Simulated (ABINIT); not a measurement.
**Cr: density, localisation and related maps**

```yaml
crystal:
  lattice:
    - [4.07100, 2.35039, 0.00000]
    - [-1.35700, 2.35039, 0.00000]
    - [0.00000, 0.00000, 4.41000]
  atoms:
    - { symbol: Cr, position: [0.33690, 0.99711, 0.24473] }
    - { symbol: Cr, position: [0.83690, 0.49711, 0.24473] }
    - { symbol: Cr, position: [0.16307, 0.49708, 0.75527] }
    - { symbol: Cr, position: [0.66307, 0.99708, 0.75527] }
```

Space group C2/m; computed pressure about −25 GPa in this cell; spin-polarised.

Level of theory: ABINIT Kohn-Sham DFT of a periodic cell, PBE, JTH PAW PBE v2.0 (ABINIT).

Core electrons are frozen (PAW), and the valence fields are smoothed inside the atomic spheres.

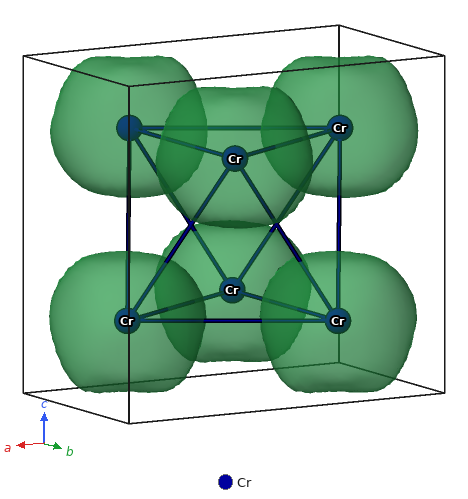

Figure 1. Isosurface of the spin density at +0.04 e/Å³ (green), seen at an oblique angle. Sticks mark near contacts.

Where is the spin, and how is it ordered?

Answer. The spin density sits on Cr: +0.8 μB (×4) in one cell of 4 atoms: parallel moments (a ferromagnetic arrangement) in this solution. The cell of the calculation (2 atoms) carries 1.8 μB of net spin moment.

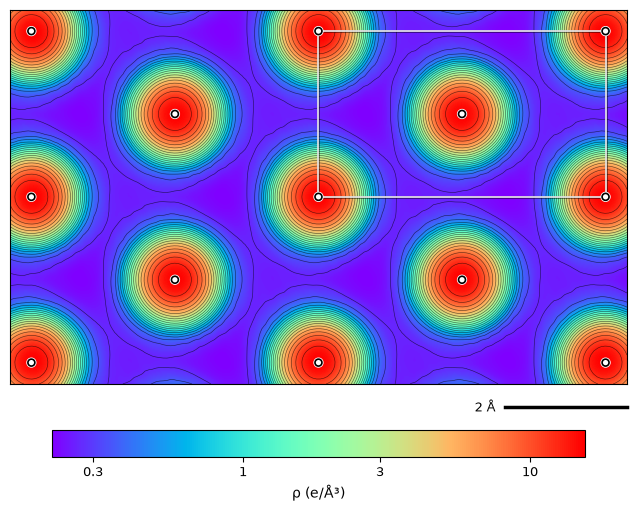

Figure 2. Valence electron density on the (001) plane of the conventional cell. Circles mark the nuclei in the plane (Cr).

What do the fields say about this system?

Answer. The plane passes through Cr nuclei. Cr–Cr (2.71 Å): ρ is about 0.26 e/Å³ halfway. Between the atoms the lowest density in this plane is 0.22 e/Å³.

Run time: the PBE single point behind this (2 atoms in its input) took 9.7 min of wall time on one thread of Arm Neoverse V2. Command: `abinit run.abi > log 2>&1`. The host was shared with other jobs.
